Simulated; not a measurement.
**Nb_Al (+2) in a 72-atom cell of AlN (P6_3mc)**

Aim: the structure, spin and electronic states of Nb_Al in AlN (P6_3mc) with charge +2. The model is a cell of 72 host atoms with 1 Al taken out and 1 Nb put in.

Main program and level: unnamed code; plane-wave PAW DFT, r2SCAN; relaxation and single points of a defect supercell at fixed charge in a uniform background.

### 1. The structure

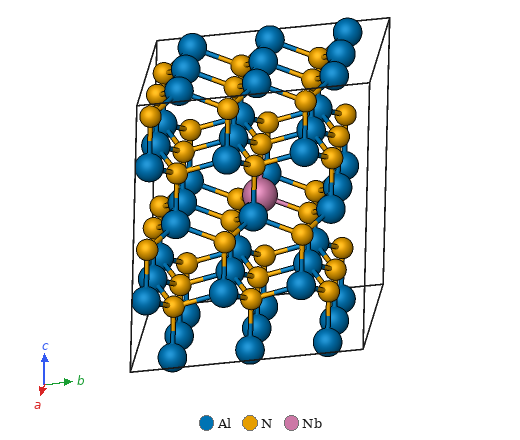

The cell as given, slightly off an axis (aluminium blue, nitrogen orange, niobium pink). Some periodic images of atoms are drawn too.

The cell holds 72 atoms: 35 Al, 36 N and 1 Nb. Its edges and angles: a = 9.320 Å, b = 9.320 Å, c = 9.956 Å, α = 90.0°, β = 90.0°, γ = 120.0°. It derives from AlN (space group P6_3mc). Nearest the centre at fractional (0.444, 0.556, 0.500): Nb34 at 0.00 Å, N11 at 1.89 Å, N43 at 1.89 Å, N35 at 1.89 Å, N40 at 1.90 Å, Al9 at 3.07 Å, Al13 at 3.07 Å, Al41 at 3.07 Å. The cell carries charge +2.

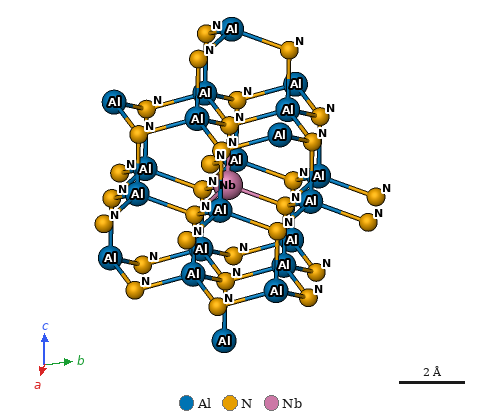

The atoms within 5 Å of the centre.

Structure file:

```xyz
72
Lattice="9.3196 0.0000 0.0000 -4.6598 8.0710 0.0000 0.0000 0.0000 9.9565" Properties=species:S:1:pos:R:3 pbc="T T T"
Al    1.5533    0.8968    2.4852
Al    0.0000    1.7936    4.9743
N     1.5533    0.8968    4.3848
N     0.0000    1.7936    1.8957
Al    1.5533    0.8968    7.4634
Al    0.0000    1.7936    9.9525
N     1.5533    0.8968    9.3631
N     0.0000    1.7936    6.8739
Al    0.0000    3.5871    2.4852
Al   -1.5533    4.4839    4.9743
N     0.0000    3.5871    4.3848
N    -1.5533    4.4839    1.8957
Al    0.0000    3.5871    7.4634
Al   -1.5533    4.4839    9.9525
N     0.0000    3.5871    9.3631
N    -1.5533    4.4839    6.8739
Al   -1.5533    6.2774    2.4852
Al   -3.1065    7.1742    4.9743
N    -1.5533    6.2774    4.3848
N    -3.1065    7.1742    1.8957
Al   -1.5533    6.2774    7.4634
Al   -3.1065    7.1742    9.9525
N    -1.5533    6.2774    9.3631
N    -3.1065    7.1742    6.8739
Al    4.6598    0.8968    2.4852
Al    3.1065    1.7936    4.9743
N     4.6598    0.8968    4.3848
N     3.1065    1.7936    1.8957
Al    4.6598    0.8968    7.4634
Al    3.1065    1.7936    9.9525
N     4.6598    0.8968    9.3631
N     3.1065    1.7936    6.8739
Al    3.1065    3.5871    2.4852
Nb    1.5533    4.4839    4.9743
N     3.1065    3.5871    4.3848
N     1.5533    4.4839    1.8957
Al    3.1065    3.5871    7.4634
Al    1.5533    4.4839    9.9525
N     3.1065    3.5871    9.3631
N     1.5533    4.4839    6.8739
Al    1.5533    6.2774    2.4852
Al    0.0000    7.1742    4.9743
N     1.5533    6.2774    4.3848
N     0.0000    7.1742    1.8957
Al    1.5533    6.2774    7.4634
Al    0.0000    7.1742    9.9525
N     1.5533    6.2774    9.3631
N     0.0000    7.1742    6.8739
Al    7.7663    0.8968    2.4852
Al    6.2130    1.7936    4.9743
N     7.7663    0.8968    4.3848
N     6.2130    1.7936    1.8957
Al    7.7663    0.8968    7.4634
Al    6.2130    1.7936    9.9525
N     7.7663    0.8968    9.3631
N     6.2130    1.7936    6.8739
Al    6.2130    3.5871    2.4852
Al    4.6598    4.4839    4.9743
N     6.2130    3.5871    4.3848
N     4.6598    4.4839    1.8957
Al    6.2130    3.5871    7.4634
Al    4.6598    4.4839    9.9525
N     6.2130    3.5871    9.3631
N     4.6598    4.4839    6.8739
Al    4.6598    6.2774    2.4852
Al    3.1065    7.1742    4.9743
N     4.6598    6.2774    4.3848
N     3.1065    7.1742    1.8957
Al    4.6598    6.2774    7.4634
Al    3.1065    7.1742    9.9525
N     4.6598    6.2774    9.3631
N     3.1065    7.1742    6.8739
```

Known beforehand: the electronic dielectric constant, (4.49, 4.49, 4.72), and the static one, (8.15, 8.15, 9.65), computed on the host (DFPT, PBEsol, on the r2SCAN cell), and a cell off the functional's own equilibrium shifts the ionic part.

The cell's shortest repeat is 9.3 Å.

### 2. Relaxing the atoms, r2SCAN

Random displacements of about 0.05 Å break the site symmetry at the start, so that the relaxation can reach a distorted minimum if there is one. Forces are taken at one point at (¼, ¼, ¼). The cell holds 2 electrons fewer than the neutral one, with a uniform background that keeps it neutral on the whole.

Input file qp2.relax/input.yaml:

```yaml
crystal:
  lattice:
    - [9.31956554, 9.0e-08, 0.0]
    - [-4.65978284, 8.07098046, 0.0]
    - [0.0, 0.0, 9.95647772]
  atoms:
    - { symbol: Al, position: [0.22222222, 0.11111111, 0.24960167] }
    - { symbol: Al, position: [0.11111111, 0.22222222, 0.49960167] }
    - { symbol: "N", position: [0.22222222, 0.11111111, 0.44039833] }
    - { symbol: "N", position: [0.11111111, 0.22222222, 0.19039833] }
    - { symbol: Al, position: [0.22222222, 0.11111111, 0.74960167] }
    - { symbol: Al, position: [0.11111111, 0.22222222, 0.99960167] }
    - { symbol: "N", position: [0.22222222, 0.11111111, 0.94039833] }
    - { symbol: "N", position: [0.11111111, 0.22222222, 0.69039833] }
    - { symbol: Al, position: [0.22222222, 0.44444444, 0.24960167] }
    - { symbol: Al, position: [0.11111111, 0.55555556, 0.49960167] }
    - { symbol: "N", position: [0.22222222, 0.44444444, 0.44039833] }
    - { symbol: "N", position: [0.11111111, 0.55555556, 0.19039833] }
    - { symbol: Al, position: [0.22222222, 0.44444444, 0.74960167] }
    - { symbol: Al, position: [0.11111111, 0.55555556, 0.99960167] }
    - { symbol: "N", position: [0.22222222, 0.44444444, 0.94039833] }
    - { symbol: "N", position: [0.11111111, 0.55555556, 0.69039833] }
    - { symbol: Al, position: [0.22222222, 0.77777778, 0.24960167] }
    - { symbol: Al, position: [0.11111111, 0.88888889, 0.49960167] }
    - { symbol: "N", position: [0.22222222, 0.77777778, 0.44039833] }
    - { symbol: "N", position: [0.11111111, 0.88888889, 0.19039833] }
    - { symbol: Al, position: [0.22222222, 0.77777778, 0.74960167] }
    - { symbol: Al, position: [0.11111111, 0.88888889, 0.99960167] }
    - { symbol: "N", position: [0.22222222, 0.77777778, 0.94039833] }
    - { symbol: "N", position: [0.11111111, 0.88888889, 0.69039833] }
    - { symbol: Al, position: [0.55555556, 0.11111111, 0.24960167] }
    - { symbol: Al, position: [0.44444444, 0.22222222, 0.49960167] }
    - { symbol: "N", position: [0.55555556, 0.11111111, 0.44039833] }
    - { symbol: "N", position: [0.44444444, 0.22222222, 0.19039833] }
    - { symbol: Al, position: [0.55555556, 0.11111111, 0.74960167] }
    - { symbol: Al, position: [0.44444444, 0.22222222, 0.99960167] }
    - { symbol: "N", position: [0.55555556, 0.11111111, 0.94039833] }
    - { symbol: "N", position: [0.44444444, 0.22222222, 0.69039833] }
    - { symbol: Al, position: [0.55555556, 0.44444444, 0.24960167] }
    - { symbol: Nb, position: [0.44444444, 0.55555556, 0.49960167] }
    - { symbol: "N", position: [0.55555556, 0.44444444, 0.44039833] }
    - { symbol: "N", position: [0.44444444, 0.55555556, 0.19039833] }
    - { symbol: Al, position: [0.55555556, 0.44444444, 0.74960167] }
    - { symbol: Al, position: [0.44444444, 0.55555556, 0.99960167] }
    - { symbol: "N", position: [0.55555556, 0.44444444, 0.94039833] }
    - { symbol: "N", position: [0.44444444, 0.55555556, 0.69039833] }
    - { symbol: Al, position: [0.55555556, 0.77777778, 0.24960167] }
    - { symbol: Al, position: [0.44444444, 0.88888889, 0.49960167] }
    - { symbol: "N", position: [0.55555556, 0.77777778, 0.44039833] }
    - { symbol: "N", position: [0.44444444, 0.88888889, 0.19039833] }
    - { symbol: Al, position: [0.55555556, 0.77777778, 0.74960167] }
    - { symbol: Al, position: [0.44444444, 0.88888889, 0.99960167] }
    - { symbol: "N", position: [0.55555556, 0.77777778, 0.94039833] }
    - { symbol: "N", position: [0.44444444, 0.88888889, 0.69039833] }
    - { symbol: Al, position: [0.88888889, 0.11111111, 0.24960167] }
    - { symbol: Al, position: [0.77777778, 0.22222222, 0.49960167] }
    - { symbol: "N", position: [0.88888889, 0.11111111, 0.44039833] }
    - { symbol: "N", position: [0.77777778, 0.22222222, 0.19039833] }
    - { symbol: Al, position: [0.88888889, 0.11111111, 0.74960167] }
    - { symbol: Al, position: [0.77777778, 0.22222222, 0.99960167] }
    - { symbol: "N", position: [0.88888889, 0.11111111, 0.94039833] }
    - { symbol: "N", position: [0.77777778, 0.22222222, 0.69039833] }
    - { symbol: Al, position: [0.88888889, 0.44444444, 0.24960167] }
    - { symbol: Al, position: [0.77777778, 0.55555556, 0.49960167] }
    - { symbol: "N", position: [0.88888889, 0.44444444, 0.44039833] }
    - { symbol: "N", position: [0.77777778, 0.55555556, 0.19039833] }
    - { symbol: Al, position: [0.88888889, 0.44444444, 0.74960167] }
    - { symbol: Al, position: [0.77777778, 0.55555556, 0.99960167] }
    - { symbol: "N", position: [0.88888889, 0.44444444, 0.94039833] }
    - { symbol: "N", position: [0.77777778, 0.55555556, 0.69039833] }
    - { symbol: Al, position: [0.88888889, 0.77777778, 0.24960167] }
    - { symbol: Al, position: [0.77777778, 0.88888889, 0.49960167] }
    - { symbol: "N", position: [0.88888889, 0.77777778, 0.44039833] }
    - { symbol: "N", position: [0.77777778, 0.88888889, 0.19039833] }
    - { symbol: Al, position: [0.88888889, 0.77777778, 0.74960167] }
    - { symbol: Al, position: [0.77777778, 0.88888889, 0.99960167] }
    - { symbol: "N", position: [0.88888889, 0.77777778, 0.94039833] }
    - { symbol: "N", position: [0.77777778, 0.88888889, 0.69039833] }
  host:
    repeats: [3, 3, 2]
    atoms:
      - { symbol: Al, position: [0.66666667, 0.33333333, 0.49920333] }
      - { symbol: Al, position: [0.33333333, 0.66666667, 0.99920333] }
      - { symbol: "N", position: [0.66666667, 0.33333333, 0.88079667] }
      - { symbol: "N", position: [0.33333333, 0.66666667, 0.38079667] }
total_charge: 2
basis:
  ecutwfc: 500
  xc_grid: 2
hamiltonian:
  xc: r2scan
  pseudopotentials: { kind: paw, paw: { folder: soft_1 } }
kpoints:
  mp_grid: { grid: [1, 1, 1], shift: [0.25, 0.25, 0.25] }
scf:
  occupations: { method: fixed }
  max_iter: 60
output:
  forces: true
  charged_corrections:
    epsilon: [4.49, 4.49, 4.72]
    static_epsilon: [8.15, 8.15, 9.65]
    defect_position: [0.444444, 0.555556, 0.499602]
relax:
  f_tol: 0.02
  max_steps: 80
  random_displacement: { amplitude: 0.05, seed: 2961 }
checkpoint:
  write: "../qp2.relax.run"
  compress: false
  write_wavefunctions: true
  write_every: 100000
```

Command:

```bash
$ dft run input.yaml --threads 4 --pin off --max-ram 15073MiB --backend cpu --events-out ev --progress --plain --runs-dir out
```

Numbers of over 12 decimals in the logs are rounded to 6 here.

Log:

```text
[... repeated set-up lines and file paths are left out, and long positions are rounded to six places ...]
Engine: dft, x86_64-unknown-linux-gnu
Pseudopotentials: kind: paw
Pseudopotential: Al, paw, valence charge 3, recommended cutoff 500 eV (meta_gga), soft_1/Al.paw
Pseudopotential: N, paw, valence charge 5, recommended cutoff 500 eV (meta_gga), soft_1/N.paw
Pseudopotential: Nb, paw, valence charge 13, recommended cutoff 500 eV (meta_gga), soft_1/Nb.paw
Functional definition: r2SCAN
  parameter k0 = 0.174
  parameter k1 = 0.065
  parameter a1 = 4.9479
  exchange = r2scan_x(k0 = k0, k1 = k1, a1 = a1)
  correlation = r2scan_c
Crystal: 72 atoms, lattice volume = 748.907 Å³
Basis set: ecut = 500 eV, 18913 PW (Γ), exchange–correlation on 144×144×150 points (8 copies of the dense FFT grid, shifted against one another)
Bands: 220, of which v1, the nominal top of the filled ones, is band 148 counted from 1 (147 counted from 0)
Symmetry: 1 space group operations
k-points: 1
Non-local potential: Al, projectors of the file, l = 0: 2, l = 1: 2, l = 2: 1
Non-local potential: N, projectors of the file, l = 0: 2, l = 1: 2, l = 2: 1
Non-local potential: Nb, projectors of the file, l = 0: 3, l = 1: 2, l = 2: 2, l = 3: 1
PAW form: soft (Blöchl's): semilocal exchange-correlation on the pseudo side does not see the compensation charge
PAW frozen core: Al, regenerated for the run's functional (the file was generated under x = pbe(κ = 0.804, μ = 0.219515), c = pbe(β = 0.066725))
PAW frozen core: N, regenerated for the run's functional (the file was generated under x = pbe(κ = 0.804, μ = 0.219515), c = pbe(β = 0.066725))
PAW frozen core: Nb, regenerated for the run's functional (the file was generated under x = pbe(κ = 0.804, μ = 0.219515), c = pbe(β = 0.066725))
PAW one-centre angular grid: Al, 302 points (default); XC on 160 Gauss nodes
PAW one-centre angular grid: N, 302 points (default); XC on 160 Gauss nodes
PAW one-centre angular grid: Nb, 590 points (default); XC on 160 Gauss nodes
Initial density: superposition of atomic densities (chi_scale 0.1, normalization cell, long waves kept (reshape's long-wave potential 0.27 eV rms))
Initial wavefunctions: pseudopotential atomic-orbital guess
Functional: x = r2scan, c = r2scan; τ floored in thin density (d = 2e-4 eV/Å³)
SCF iter   1: F=—  HF=-37505.427982 eV  |F-HF|=—  |Δ(HF+E_count)|=         —  Δρ=1.42e-1  dr2=1.84e2  dr2_τ=2.06e1  ethr=3.10e-3  ⟨swp⟩=4.0  Hψ=708  notcnv=0  defer=70
preconditioner: auto → Resta (q_TF=auto, 2.337 Å⁻¹)  ε∞=3.3  [insulator: Δε(μ)=4.425 eV  Ē_g=15.024 eV  n_scr=162 (ndim 8)  ℏωp=23.0 eV  f_vac=0.000  ε∞_Penn≈3.3]
SCF iter   2: F=—  HF=-37459.128246 eV  |F-HF|=—  |Δ(HF+E_count)|=    4.63e1  Δρ=4.85e-2  dr2=1.29e1  dr2_τ=4.57e0  ethr=3.10e-3  ⟨swp⟩=4.0  Hψ=526  notcnv=0  defer=70
SCF iter   3: F=—  HF=-37462.903319 eV  |F-HF|=—  |Δ(HF+E_count)|=    3.78e0  Δρ=2.55e-2  dr2=3.43e0  dr2_τ=2.67e-1  ethr=3.10e-3  ⟨swp⟩=4.0  Hψ=383  notcnv=0  defer=70
SCF iter   4: F=—  HF=-37463.368672 eV  |F-HF|=—  |Δ(HF+E_count)|=   4.65e-1  Δρ=9.81e-3  dr2=9.85e-1  dr2_τ=1.97e-1  ethr=1.16e-3  ⟨swp⟩=3.0  Hψ=306  notcnv=0  defer=70
SCF iter   5: F=—  HF=-37463.206247 eV  |F-HF|=—  |Δ(HF+E_count)|=   1.62e-1  Δρ=1.67e-3  dr2=1.43e-2  dr2_τ=2.90e-3  ethr=3.33e-4  ⟨swp⟩=3.0  Hψ=304  notcnv=0  defer=70
SCF iter   6: F=—  HF=-37463.207442 eV  |F-HF|=—  |Δ(HF+E_count)|=   1.19e-3  Δρ=5.06e-4  dr2=1.45e-3  dr2_τ=1.81e-4  ethr=4.84e-6  ⟨swp⟩=2.0  Hψ=296  notcnv=0  defer=70
SCF iter   7: F=—  HF=-37463.207430 eV  |F-HF|=—  |Δ(HF+E_count)|=   1.14e-5  Δρ=1.36e-4  dr2=1.42e-4  dr2_τ=1.84e-5  ethr=4.91e-7  ⟨swp⟩=2.0  Hψ=303  notcnv=0  defer=70
SCF iter   8: F=—  HF=-37463.207418 eV  |F-HF|=—  |Δ(HF+E_count)|=   1.29e-5  Δρ=4.37e-5  dr2=1.32e-5  dr2_τ=2.21e-6  ethr=4.79e-8  ⟨swp⟩=2.0  Hψ=297  notcnv=0  defer=70
SCF iter   9: F=-37463.207415 eV  HF=-37463.207416 eV  |F-HF|=5.49e-7  |Δ(HF+E_count)|=   1.52e-6  Δρ=1.32e-5  dr2=1.22e-6  dr2_τ=1.49e-7  ethr=3.38e-9  ⟨swp⟩=3.0  Hψ=520  notcnv=0
SCF 1 converged in 9 iterations: F = -37463.207415 eV  dr2 = 1.22e-6
  greatest PAW one-centre occupation: 1.001 electrons in one spin orbital (limit 2), on the Nb atom at site 33 (counted from 0), in its partial waves of l = 0
relax step   1: F+E_penalty+E_count = -37463.20741546 eV  Δ(F+E_penalty+E_count) = +0.000e0 eV  max|allowed force component| = 3.121e0 eV/Å  Δτ_max = 0.0000 Å  (9 SCF iters, dr2 threshold 1.00e-5 eV, accepted)
[...]
relax step   2: F+E_penalty+E_count = -37465.51233822 eV  Δ(F+E_penalty+E_count) = -2.305e0 eV  max|allowed force component| = 1.504e0 eV/Å  Δτ_max = 0.1019 Å  (6 SCF iters, dr2 threshold 1.00e-4 eV, accepted)
relax step   3: F+E_penalty+E_count = -37466.20452973 eV  Δ(F+E_penalty+E_count) = -6.922e-1 eV  max|allowed force component| = 2.894e-1 eV/Å  Δτ_max = 0.0603 Å  (6 SCF iters, dr2 threshold 1.00e-4 eV, accepted)
relax step   4: F+E_penalty+E_count = -37466.22292754 eV  Δ(F+E_penalty+E_count) = -1.840e-2 eV  max|allowed force component| = 4.652e-2 eV/Å  Δτ_max = 0.0148 Å  (5 SCF iters, dr2 threshold 5.23e-6 eV, accepted)
relax step   5: F+E_penalty+E_count = -37466.22201461 eV  Δ(F+E_penalty+E_count) = +9.129e-4 eV  max|allowed force component| = 9.276e-2 eV/Å  Δτ_max = 0.0083 Å  (7 SCF iters, rejected (line search))
[...]
relax step   6: F+E_penalty+E_count = -37466.22340992 eV  Δ(F+E_penalty+E_count) = -4.824e-4 eV  max|allowed force component| = 8.271e-3 eV/Å  Δτ_max = 0.0033 Å  (6 SCF iters, accepted)
NSCF: frozen V_eff on 1 k-points
the band table was solved once a step of the walk had ended and its energy, with any forces and stress, was formed, with the checks that follow a solve (1231 applications of the Hamiltonian). They found nothing against the state; [...]
iter 1 solved again at ethr=2.82e-11 eV; its pass at ethr=3.10e-3 eV (dr2=8.33e-8 eV) is discarded
SCF iter   1: F=—  HF=-37466.223410 eV  |F-HF|=—  |Δ(HF+E_count)|=         —  Δρ=2.99e-6  dr2=8.32e-8  dr2_τ=1.34e-8  ethr=2.82e-11  ⟨swp⟩=1.0  Hψ=610  notcnv=0
SCF iter   2: F=-37466.223410 eV  HF=-37466.223410 eV  |F-HF|=7.28e-11  |Δ(HF+E_count)|=   1.18e-8  Δρ=1.12e-6  dr2=1.08e-8  dr2_τ=2.74e-9  ethr=2.81e-11  ⟨swp⟩=3.0  Hψ=520  notcnv=0
SCF 7 converged in 2 iterations: F = -37466.223410 eV  dr2 = 1.08e-8
NSCF: frozen V_eff on 1 k-points
the band table was solved once a step of the walk had ended and its energy, with any forces and stress, was formed, with the checks that follow a solve (783 applications of the Hamiltonian). They found nothing against the state; [...]
SCF converged after 2 iterations
Free energy (F): -37466.223410 eV
Harris-Foulkes:  -37466.223410 eV  (|F-HF|=7.28e-11)
Internal energy: -37466.223410 eV  (E = F + TS)
E sigma→0 (E₀):  -37466.223410 eV
Fermi energy:    6.984055 eV
--- Per-component energies (eV) ---
  E_band       = 239.889169
  E_kinetic    = 6003.882306
  E_local      = -8963.145512  (includes V_loc(G=0)·N_el)
  E_nonlocal   = 1649.321258
  E_hartree    = 3360.630114
  E_xc         = -3573.795103
  E_vxc        = -4410.000575  (∫ρ·V_xc dr)
  E_paw        = -24400.799501  (= ΣΔE_a)
  E_vpaw       = -998.996620  (= ΣTr[D̂ρ^β])
  E_aug_tail   = 0.000507  (compensation charges beyond the density's cutoff)
  E_vtau       = 237.567216  (kinetic-family band-sum trace: ∫τ·v_τ [+ j·A + Jᵃ·Aᵃ] dr)
  E_ewald      = -11538.956932
  E_core_change = -3.360547  (= ΣΔE_core)
  E_smearing   = -0.000000  (= −TS)
  E_closure    = -0.000000  (closes the sum)
  E_deformation_potential = 35.072985  (in the stress; not in F)
  Σ components = -37466.223410   (vs F -37466.223410, Δ=0.00e0)
--- Forces (eV/Å), atoms counted from 1 ---
  atom   1  Al    -0.00129110     0.00035245    -0.00044952
  atom   2  Al     0.00021190    -0.00174887     0.00048030
  [... 6 atoms left out ...]
  atom   9  Al    -0.00030100    -0.00095662     0.00020821
  [... 1 atom left out ...]
  atom  11  N     -0.00120554    -0.00135646    -0.00276667
  [... 1 atom left out ...]
  atom  13  Al    -0.00040121    -0.00160850    -0.00275417
  [... 20 atoms left out ...]
  atom  34  Nb     0.00827786    -0.00334644     0.00025189
  atom  35  N      0.00003262     0.00273022     0.00118573
  [... 1 atom left out ...]
  atom  37  Al     0.00012218     0.00028623    -0.00041928
  [... 2 atoms left out ...]
  atom  40  N     -0.00001899    -0.00133380    -0.00537096
  atom  41  Al     0.00071870    -0.00167929     0.00216431
  [... 1 atom left out ...]
  atom  43  N     -0.00009591     0.00256933    -0.00288707
  [... 1 atom left out ...]
  atom  45  Al     0.00173256     0.00185160    -0.00214253
  [... 27 atoms left out ...]
  max |Σ_I F_I| component: 2.13e-2 eV/Å
--- Charged-cell corrections in eV (Makov–Payne, q = +2.000 e, ε = [8.150, 8.150, 9.650]) ---
  F (periodic)     = -37466.223410  (uncorrected; the corrections below are reported, never added to it)
  E_corr1          = +1.051110  (monopole, q²α_M/2ε̄L, of the cell on which ε is isotropic)
  F Makov-Payne    = -37465.172300  (F + E_corr1; no measured alignment; for a localised charge, not one spread in a band: unchecked)
  no potential alignment in this run, which stands beside a crystal: run the host's input off dft write-host-input, and read the two finished runs by dft place-levels (neither reads a slab, a wire or a sheet, whose cell leaves a vacuum)
--- Band table (eV) ---
  k-point 0: bands = ["-49.3453", "-24.9047", "-24.8981", "-24.8682", [... 212 left out ...] "18.0367", "18.0550", "18.0879", "18.1537"]
--- Relaxed structure (6 steps of the walk, 5 accepted, 0 SCFs on fresh bases) ---
  F+E_penalty+E_count = -37466.22340992 eV   max|allowed force component| = 8.271e-3 eV/Å
  atoms:
    - { symbol: Al, position: [0.222070, 0.110567, 0.249431] }
    - { symbol: Al, position: [0.105924, 0.214955, 0.501674] }
    [... 6 atoms left out ...]
    - { symbol: Al, position: [0.218134, 0.442568, 0.242186] }
    [... 1 atom left out ...]
    - { symbol: N, position: [0.215356, 0.441845, 0.438588] }
    [... 1 atom left out ...]
    - { symbol: Al, position: [0.215343, 0.441028, 0.754796] }
    [... 20 atoms left out ...]
    - { symbol: Nb, position: [0.444971, 0.555402, 0.495371] }
    - { symbol: N, position: [0.559565, 0.440721, 0.438548] }
    [... 1 atom left out ...]
    - { symbol: Al, position: [0.559432, 0.440942, 0.754881] }
    [... 2 atoms left out ...]
    - { symbol: N, position: [0.445046, 0.555481, 0.691423] }
    - { symbol: Al, position: [0.557795, 0.782262, 0.242197] }
    [... 1 atom left out ...]
    - { symbol: N, position: [0.558510, 0.785047, 0.438657] }
    [... 1 atom left out ...]
    - { symbol: Al, position: [0.559400, 0.785076, 0.754797] }
    [... 27 atoms left out ...]
```

Run time: 39 s. Hardware: 4 threads of Intel Xeon 6975P-C (Granite Rapids), shared host; peak memory 1.7 GiB.

(Part 1 of 2 ends here.)

[Logs are printed without paths, hosts, clocks, repeated set-up lines and the standing remarks that a program may print on its own settings, such as how far it seeks lower states.]

[Hosts, paths, dates, database ids (printed as entryN), source tags and the programs' standing remarks are cut or masked in the printed files.]

[A defect's name tells the site on which it was built; relaxed atoms can leave that site.]

[For some hosts the program warned that the k-mesh of the response run may be too coarse for force constants and the static dielectric constant; such warnings are not shown here.]
